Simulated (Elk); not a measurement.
**CrBr2: spin-resolved bands and density of states**

How do the spin channels of CrBr2 fill?

Main program and level: Elk 11.2.3 (patched build); PBE with U = 3.50 eV on Cr d; all-electron APW+lo, Dirac cores, scalar-relativistic bands.

## (1) The starting structure

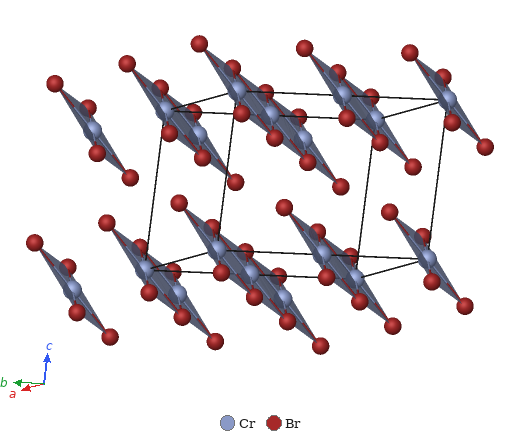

The starting structure, seen from a free direction (chromium light blue, bromine red). 2×1×1 cells are drawn. Some periodic images of atoms are drawn too.

Structure file:

```cif
data_structure
_symmetry_space_group_name_H-M 'C2/m'
_symmetry_Int_Tables_number 12
_cell_length_a 7.4893
_cell_length_b 3.6621
_cell_length_c 6.5067
_cell_angle_alpha 90.000
_cell_angle_beta 96.414
_cell_angle_gamma 90.000
_cell_volume 177.34
loop_
_atom_site_label
_atom_site_type_symbol
_atom_site_symmetry_multiplicity
_atom_site_Wyckoff_symbol
_atom_site_fract_x
_atom_site_fract_y
_atom_site_fract_z
_atom_site_occupancy
Cr1 Cr 2 a 0.00000 0.00000 0.00000 1
Br1 Br 4 i 0.14577 0.50000 0.23323 1
```

The cell comes from a database of computed structures and need not be the stable phase.

## (2) The magnetic state

Bands and densities of states are read from a converged potential, so the magnetic state comes first.

This is the lowest of the starts that converged (antiferro q=(0,1/2,0) +-). Its cell is doubled, so bands are folded, the special points are those of the doubled cell and densities of states count per doubled cell.

Moments are seeded by fields in the spheres (the last three columns under atoms), set against the wanted direction and reduced each loop.

elk.in

```
tasks
  0

xctype
  20

rgkmax
  7.0

nempty
  8

swidth
  0.001837

reducebf
  0.6

epsengy
  1e-05

maxscl
  100

lmaxi
  3

spinpol
  .true.

sppath
  './'

avec
  7.07639883738 -3.46019246913 0.00000000000
  14.15279767475 6.92038493825 0.00000000000
  -1.37354176451 0.00000000000 12.21886707662

atoms
  2
  'Cr.in'
  2
  0.0000000000 0.0000000000 0.0000000000   0.000000 0.000000 -0.300000
  0.0000000000 0.5000000000 0.0000000000   0.000000 0.000000 0.300000
  'Br.in'
  4
  0.6457740000 0.3228870000 0.2332280000   0.000000 0.000000 0.000000
  0.6457740000 0.8228870000 0.2332280000   0.000000 0.000000 0.000000
  0.3542260000 0.1771130000 0.7667720000   0.000000 0.000000 0.000000
  0.3542260000 0.6771130000 0.7667720000   0.000000 0.000000 0.000000

ngridk
  10 5 6

dft+u
  1 1
  1 2 0.128623 0.000000
```

Launch:

```console
OMP_NUM_THREADS=4 elk
```

Numbers of over 12 decimals in the logs are rounded to 6 here.

What it wrote:

```text
Warning(init1): few empty states an atom for a second variation :    8.000000000
 they are its basis, with spin, DFT+U, afieldc (12 by default), in Hartree-Fock and RDMFT; 30 and more for pressures
Warning(gndstate): forces or DFT+U at lmaxo under 8 : 6
  [figures from our tests cut]: type lmaxo 8 and lmaxapw 10

--- INFO.OUT ---
┌─────────────────────────┐
│ Elk code version 11.2.3 │
└─────────────────────────┘

All units are atomic (Hartree, Bohr, etc.)

┌─────────────────────────────────────────────────┐
│ Ground-state run starting from atomic densities │
└─────────────────────────────────────────────────┘

Lattice vectors :
   7.076398837      -3.460192469       0.000000000
   14.15279767       6.920384938       0.000000000
  -1.373541765       0.000000000       12.21886708

Species : 1 (Cr)
 parameters loaded from : Cr.in
 name : chromium
 nuclear charge    :   -24.00000000
 electronic charge :    24.00000000
 atomic mass :    94783.09202
 muffin-tin radius :    2.379756054
 number of radial points in muffin-tin :    993
 inner part over the whole radius :   0.9882574539E-02
 number on inner part of muffin-tin    :    699
 approximate nuclear radius :   0.6987106690E-04
 number of mesh points to nuclear radius :    328
 atomic positions (lattice), magnetic fields (Cartesian) :
  1 :   0.00000000  0.00000000  0.00000000    0.00000000  0.00000000 -0.30000000
  2 :   0.00000000  0.50000000  0.00000000    0.00000000  0.00000000  0.30000000

Species : 2 (Br)
 parameters loaded from : Br.in
 name : bromine
 nuclear charge    :   -35.00000000
 electronic charge :    35.00000000
 atomic mass :    145656.0816
 muffin-tin radius :    2.379756054
 number of radial points in muffin-tin :    993
 inner part over the whole radius :   0.9958642376E-02
 number on inner part of muffin-tin    :    703
 approximate nuclear radius :   0.7858070945E-04
 number of mesh points to nuclear radius :    344
 atomic positions (lattice), magnetic fields (Cartesian) :
  1 :  -0.35422600  0.32288700  0.23322800    0.00000000  0.00000000  0.00000000
  2 :  -0.35422600 -0.17711300  0.23322800    0.00000000  0.00000000  0.00000000
  3 :   0.35422600  0.17711300 -0.23322800    0.00000000  0.00000000  0.00000000
  4 :   0.35422600 -0.32288700 -0.23322800    0.00000000  0.00000000  0.00000000

Total number of atoms per unit cell :    6
Total muffin-tin volume :    338.7171456
 ratio of muffin-tin to unit cell volume :   0.2830307943

Spin treatment :
 spin-polarised
 global magnetic field (Cartesian) :    0.000000000       0.000000000       0.000000000
 collinear magnetisation in z-direction

Number of Bravais lattice symmetries :    2
Number of crystal symmetries         :    2
Crystal has inversion symmetry
Real symmetric eigensolver will be used

k-point grid :     10     5     6
k-point offset :    0.000000000       0.000000000       0.000000000
k-point set is reduced with full crystal symmetry group
Total number of k-points :      152

Muffin-tin radius times maximum |G+k| :    7.000000000
 using average radius
Maximum |G+k| for APW functions       :    2.941477967
Maximum (1/2)|G+k|²                   :    4.326146314
Maximum |G| for potential and density :    12.00000000
Constant for pseudocharge density :    7
 order of it for each species :   14  14
 order of it for pair densities of each species (exact exchange by exxq0 0: 14) :   10  10
Radial integration step length :    1

G-vector grid sizes :     32    63    48
Number of G-vectors :    34873

Maximum angular momentum used for
 APW functions            :    8
 outer part of muffin-tin :    6
 inner part of muffin-tin :    3

Number of empty states         :     48
Total number of valence states :    194
Total number of core states    :     92

Third-order local-orbitals added for an l without core states : T
Total number of local-orbitals :    126

Exchange-correlation functional :     20     0     0
 Perdew-Burke-Ernzerhof, Phys. Rev. Lett. 77, 3865 (1996)
 gradient requirement :    1
 generalised gradient approximation (GGA)

DFT+U calculation
 fully localised limit (FLL)
 see Phys. Rev. B 52, R5467 (1995)
 species : 1 (Cr), l = 2, U =   0.12862300, J =   0.00000000

Smearing type :    3
 Fermi-Dirac
Smearing width :   0.1837000000E-02
Effective electronic temperature (K) :    580.0787206

Mixing type :    3
 Broyden mixing, J. Phys. A: Math. Gen. 17, L317 (1984)

Kohn-Sham potential initialised from atomic data

┌──────────────────────────────┐
│ Self-consistent loop started │
└──────────────────────────────┘

┌─────────────────┐
│ Loop number : 1 │
└─────────────────┘

Energies :
 Fermi                       :     0.67292644215607E-01
 sum of occupied eigenvalues :     -7314.1784898033
 electron kinetic            :      12809.699378904
 core electron kinetic       :      11670.091736313
 Coulomb                     :     -24872.858521863
 Coulomb potential           :     -19514.496160149
 nuclear-nuclear             :     -1347.1173797894
 electron-nuclear            :     -27562.281503120
 Hartree                     :      4036.5403610463
 Madelung                    :     -15115.610441789
 xc potential                :     -609.10221556919
 xc effective B-field        :    -0.406170
 external B-field            :      0.000000
 exchange                    :     -457.15398562938
 correlation                 :     -8.959634
 DFT+U                       :     0.331024
 electron entropic           :    -0.42991280690204E-03
 total energy                :     -12528.942168418
 (external B-field energy excluded from total)

Density of states at Fermi energy :    29.94347051
 (states/Hartree/unit cell)

Estimated indirect band gap :   0.7036200576E-02
 from k-point 112 to k-point 118
Estimated direct band gap   :   0.9443692804E-02
 at k-point 22

Charges :
 core                        :    92.00000000
 valence                     :    96.00000000
 interstitial                :    9.815179331
 muffin-tins (core leakage)
  species : 1 (Cr)
   atom 1                    :    21.96849670     ( -0.2229967091E-06)
   atom 2                    :    21.96918519     ( -0.2229967091E-06)
  species : 2 (Br)
   atom 1                    :    33.56172418     (  0.2635938355E-04)
   atom 2                    :    33.56184521     (  0.2635938354E-04)
   atom 3                    :    33.56184521     (  0.2635938354E-04)
   atom 4                    :    33.56172418     (  0.2635938355E-04)
 total in muffin-tins        :    178.1848207
 total calculated charge     :    188.0002711
 total charge                :    188.0000000
 error                       :   0.2711075808E-03

Moments :
 interstitial                :  -0.1571482549E-03
 muffin-tins
  species : 1 (Cr)
   atom 1                    :    3.131802935
   atom 2                    :   -3.131986075
  species : 2 (Br)
   atom 1                    :  -0.2181959433E-01
   atom 2                    :   0.2176769266E-01
   atom 3                    :   0.2176769266E-01
   atom 4                    :  -0.2181959433E-01
 total in muffin-tins        :  -0.2869432659E-03
 total moment                :  -0.4440915207E-03

[... earlier loops left out ...]

┌──────────────────┐
│ Loop number : 23 │
└──────────────────┘

Energies :
 Fermi                       :     0.88715740969882E-01
 sum of occupied eigenvalues :     -7297.5328612693
 electron kinetic            :      12816.267981728
 core electron kinetic       :      11668.818387897
 Coulomb                     :     -24878.125601001
 Coulomb potential           :     -19506.416927397
 nuclear-nuclear             :     -1347.1173797894
 electron-nuclear            :     -27580.713384727
 Hartree                     :      4049.7051635149
 Madelung                    :     -15124.917137303
 xc potential                :     -606.83737542330
 xc effective B-field        :    -0.546539
 external B-field            :      0.000000
 exchange                    :     -458.00348243587
 correlation                 :     -8.958233
 DFT+U                       :     0.426502
 electron entropic           :    -0.44428275781409E-11
 total energy                :     -12528.392832575
 (external B-field energy excluded from total)

Density of states at Fermi energy :   0.5399020826E-07
 (states/Hartree/unit cell)

Estimated indirect band gap :   0.8381868966E-01
 from k-point 148 to k-point 118
Estimated direct band gap   :   0.8683247848E-01
 at k-point 118

Charges :
 core                        :    92.00000000
 valence                     :    96.00000000
 interstitial                :    9.213869235
 muffin-tins (core leakage)
  species : 1 (Cr)
   atom 1                    :    22.43427686     ( -0.2229973344E-06)
   atom 2                    :    22.43427704     ( -0.2229970253E-06)
  species : 2 (Br)
   atom 1                    :    33.47939415     (  0.2647025336E-04)
   atom 2                    :    33.47939428     (  0.2647025371E-04)
   atom 3                    :    33.47939428     (  0.2647025371E-04)
   atom 4                    :    33.47939415     (  0.2647025336E-04)
 total in muffin-tins        :    178.7861308
 total calculated charge     :    188.0007236
 total charge                :    188.0000000
 error                       :   0.7235500244E-03

Moments :
 interstitial                :   0.3299140223E-05
 muffin-tins
  species : 1 (Cr)
   atom 1                    :    3.688027260
   atom 2                    :   -3.688029014
  species : 2 (Br)
   atom 1                    :  -0.1014988158E-01
   atom 2                    :   0.1014910713E-01
   atom 3                    :   0.1014910713E-01
   atom 4                    :  -0.1014988158E-01
 total in muffin-tins        :  -0.3302147600E-05
 total moment                :  -0.3007376833E-08

┌──────────────────────────────┐
│ Self-consistent loop stopped │
└──────────────────────────────┘

Warning : forces or DFT+U at lmaxo under 8 : 6

Wrote STATE.OUT
```

The job ended after 46 min (4 threads of Arm Neoverse V1, shared host; peak memory 0.78 GiB; 2.8 h of CPU time).

Spin moment in the muffin-tin sphere by atom:

```tsv
atom	spin moment in the muffin-tin sphere (μB)
Cr1	3.69
Cr2	-3.69
Br3	-0.01
Br4	0.01
Br5	0.01
Br6	-0.01
```

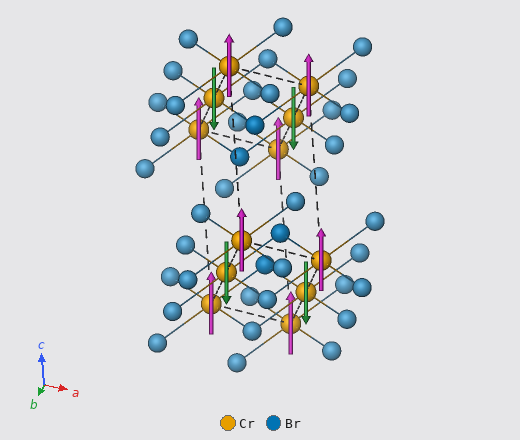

Spin moment in the muffin-tin sphere as arrows, the longest 3.69 μB. Up and down stand for the sign. Arrows give size and sign along the axis of quantisation, drawn up and down the page. The two directions have two colours. Some periodic images of atoms are drawn too.

This step gave:

* density of states at the Fermi level: 1.98e-9 states/eV/cell
* moment between the spheres: 0 μB
* magnetization: 0 μB
* final state: antiferromagnetic

## (3) Levels along a path and on the mesh

The potential is kept. Point names follow a standard table for this cell's lattice and can differ from other conventions. The density of states is interpolated from the levels on the mesh (so its value at the Fermi level can differ from the smeared one of the ground-state run), and the bands are solved anew along a path of special points.

Edit elk.in of step 2 so:

```diff
@@ -1,3 +1,7 @@
 tasks
-  0
+  10
+  20
+  15
+  33
+  73
 
@@ -42,4 +46,4 @@
   2
-  0.0000000000 0.0000000000 0.0000000000   0.000000 0.000000 -0.300000
-  0.0000000000 0.5000000000 0.0000000000   0.000000 0.000000 0.300000
+  0.0000000000 0.0000000000 0.0000000000   0.000000 0.000000 -0.000300
+  0.0000000000 0.5000000000 0.0000000000   0.000000 0.000000 0.000300
   'Br.in'
@@ -57 +61,22 @@
   1 2 0.128623 0.000000
+
+wplot
+  300 60 1
+  -0.35000 0.25000
+
+plot1d
+  7 84
+  0.00000000 0.00000000 0.00000000
+  0.00000000 -0.50000000 0.00000000
+  0.00000000 0.00000000 0.50000000
+  0.00000000 0.00000000 0.00000000
+  -0.50000000 -0.50000000 0.00000000
+  -0.50000000 -1.00000000 0.50000000
+  0.00000000 0.00000000 0.00000000
+
+plot3d
+  0 0 0
+  1 0 0
+  0 1 0
+  0 0 1
+  21 42 33
```

Launch:

```console
OMP_NUM_THREADS=4 elk
```

What it wrote:

```text
┌─────────────────────────────────┐
│ Elk code version 11.2.3 started │
└─────────────────────────────────┘

Info(readinput): the functional depends on the density's gradient
 muffin-tin radial points multiplied by    2.00000
 (not where nrmtscf is given)

┌───────────────────┐
│ Current task : 10 │
└───────────────────┘
Info(checkmt): changed muffin-tin radius of species 1 (Cr) from   2.4000 to   2.3798
Info(checkmt): changed muffin-tin radius of species 2 (Br) from   2.4000 to   2.3798

Info(writedos):
 Total density of states written to TDOS.OUT

 Partial density of states written to PDOS_Sss_Aaaaa.OUT
 for all species and atoms

 Spin-quantisation axis :    0.000000000       0.000000000       1.000000000

 Eigenvalues of a random matrix symmetrised with the site
 symmetries in the Yₗₘ basis written to ELMIREP.OUT for all
 species and atoms. Degenerate eigenvalues correspond to
 irreducible representations of each site symmetry group

 Interstitial density of states written to IDOS.OUT

 Fermi energy is at zero in plots

 DOS units are states/Hartree/unit cell

┌───────────────────┐
│ Current task : 20 │
└───────────────────┘

Info(bandstr):
 Band structure plot written to BAND.OUT

 Fermi energy is at zero in plot

 Vertex location lines written to BANDLINES.OUT

┌───────────────────┐
│ Current task : 15 │
└───────────────────┘

Warning(init1): few empty states an atom for a second variation :    8.000000000
 they are its basis, with spin, DFT+U, afieldc (12 by default), in Hartree-Fock and RDMFT; 30 and more for pressures

Info(writelsj):
 muffin-tin L, S and J expectation values written to LSJ.OUT

┌───────────────────┐
│ Current task : 33 │
└───────────────────┘

Info(rhoplot): 3D density plot written to RHO3D.OUT

┌───────────────────┐
│ Current task : 73 │
└───────────────────┘

Info(vecplot):
 3D magnetisation density written to MAG3D.OUT

┌──────────────────┐
│ Elk code stopped │
└──────────────────┘
```

Wall time 4 min (4 threads); peak memory 0.77 GiB.

Electronic bands along the path, in eV, zero at the Fermi level; # counts the bands kept:

```tsv
point	up #14	up #15	up #16	up #17	down #14	down #15	down #16	down #17
Γ	-2.15	-1.84	-1.14	1.59	-2.15	-1.84	-1.14	1.59
X	-2.16	-1.68	-1.10	1.37	-2.16	-1.68	-1.10	1.37
Y	-2.24	-1.87	-1.15	1.65	-2.24	-1.87	-1.15	1.65
Γ	-2.15	-1.84	-1.14	1.59	-2.15	-1.84	-1.14	1.59
Z	-2.09	-1.95	-1.18	1.18	-2.09	-1.95	-1.17	1.18
R	-2.13	-1.86	-1.17	1.58	-2.13	-1.86	-1.17	1.58
Γ	-2.15	-1.84	-1.14	1.59	-2.15	-1.84	-1.14	1.59
```

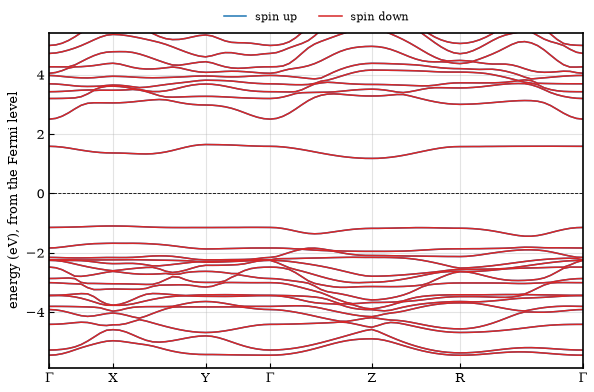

Electronic bands along the path; the two colours are the two spins.

The density of states has structure finer than the step of the table below, so its rows give means over 1 eV, whole bins alone (the curve runs from -9.52 to 6.75 eV). Peaks (eV: height): up = down -3.5: 6.43, -3.0: 6.73, -1.9: 5.70, 3.6: 7.66; Cr1 d up -3.5: 1.37, -1.9: 3.57, -1.3: 2.56, 1.5: 2.08; Cr1 d down 3.6: 5.23, 3.9: 3.18; Br3 p up -4.5: 0.643, -3.5: 0.875, -3.0: 1.07, -1.9: 0.435; Br3 p down -4.5: 0.685, -3.6: 0.780, -3.0: 0.948, -1.2: 0.551.

Table of density of states by energy, zero at the Fermi level; means over each step; values in states/eV/cell:

```tsv
energy (eV)	up = down	Cr1 d up	Cr1 d down	Br3 p up	Br3 p down
-6	4.6e-4	2.3e-5	0	5.4e-5	5.6e-5
-5	2.45	0.203	0.0167	0.294	0.301
-4	4.30	0.542	0.0469	0.529	0.582
-3	4.93	0.688	0.103	0.757	0.640
-2	3.32	1.82	0.0134	0.260	0.218
-1	1.000	0.570	0.00415	0.0167	0.122
0	0	0	0	0	0
1	0.690	0.479	0.00116	0.0275	0.0274
2	0.310	0.212	4.8e-4	0.0149	0.0148
3	1.60	0.0129	0.985	0.0137	0.0133
4	3.82	0.0174	2.43	0.0595	0.0443
5	2.26	0.0173	0.204	0.0524	0.0642
6	1.52	0.00726	0.138	0.0406	0.0395
```

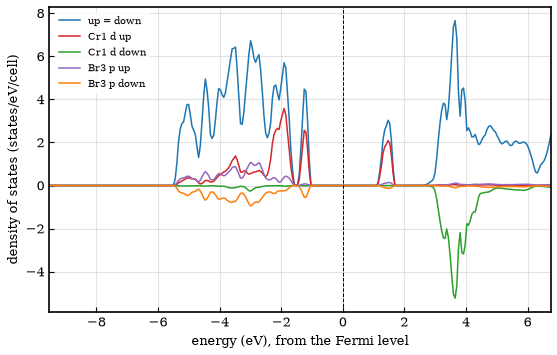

Density of states against energy. Down spins are drawn negative.

## (4) What came out

```json
{
 "state": "antiferromagnetic",
 "largest moment": "3.69 μB"
}
```

What this shows: Right at the Fermi level (the table gives means over its steps) the density of states is 0 states/eV a cell for spin up and 0 for spin down: a gap in both channels. Within the window shown, the centres of the Cr1 d states of the two spins lie 5.3 eV apart, a rough measure of the splitting of the spins, to which the U adds. The state is the lowest of the starts that converged. These are Kohn–Sham levels without spin–orbit coupling. With a GGA and lmaxo under 10 this build's totals carry angular errors that reach some ten meV an atom in oxides, so smaller differences are in doubt.

[Logs and program files are shortened in this print: banners, set-up blocks, solver, clock and traceback lines can be left out without a mark of their own.]

[Logs are printed without paths, hosts, clocks, repeated set-up lines and the standing remarks that a program may print on its own settings, such as how far it seeks lower states.]

[Hosts, paths, dates, database ids (printed as entryN), source tags and the programs' standing remarks are cut or masked in the printed files.]

[Where a cell is said to come from a database of computed structures, the database is the Materials Project.]
